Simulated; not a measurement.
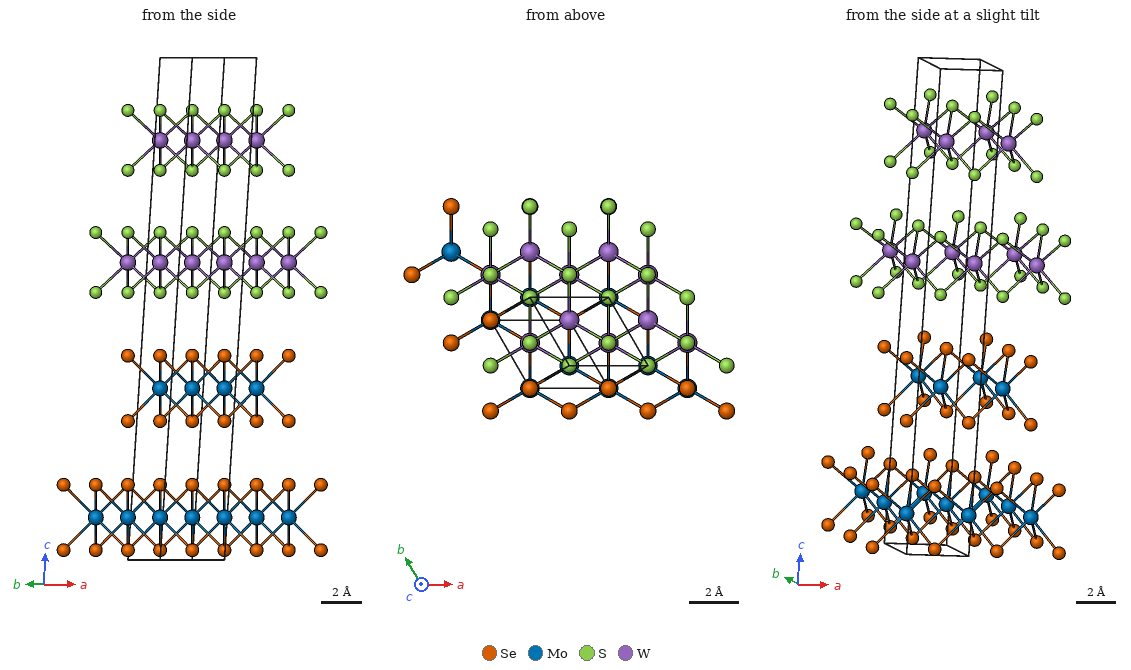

A ball-and-stick picture of a periodic stack of two materials, seen from the side, from above and from the side at a slight tilt; the box is the simulation cell in a reduced setting, and 2×2 cells are drawn in the plane (a layer on the cell's face shows at both ends).

> What does the stack consist of?

MoSe2 (0 0 1) (R3m, 6 atoms) and WS2 (0 0 1) (R3m, 6 atoms).

> Give the in-plane cell and the period of the stack.

The in-plane vectors are 3.27 and 3.27 Å long, those of MoSe2, to which WS2 is strained; the stack repeats after 25.6 Å.

The atoms and the stacking vector were relaxed with the program, DFT PBEsol, scalar-relativistic, plane waves, PAW, the in-plane cell held. The two parents, named as they started, are listed structures, not always the stable forms, and thin layers can change their stacking on relaxation.

Timing: the PBEsol cell relaxation behind this (12 atoms in its input) took 68 s of wall time on 2 threads of Intel Xeon Platinum 8259CL (Skylake/Cascade Lake), with a peak memory of 0.88 GiB. The host was shared with other jobs. The program was a development build.
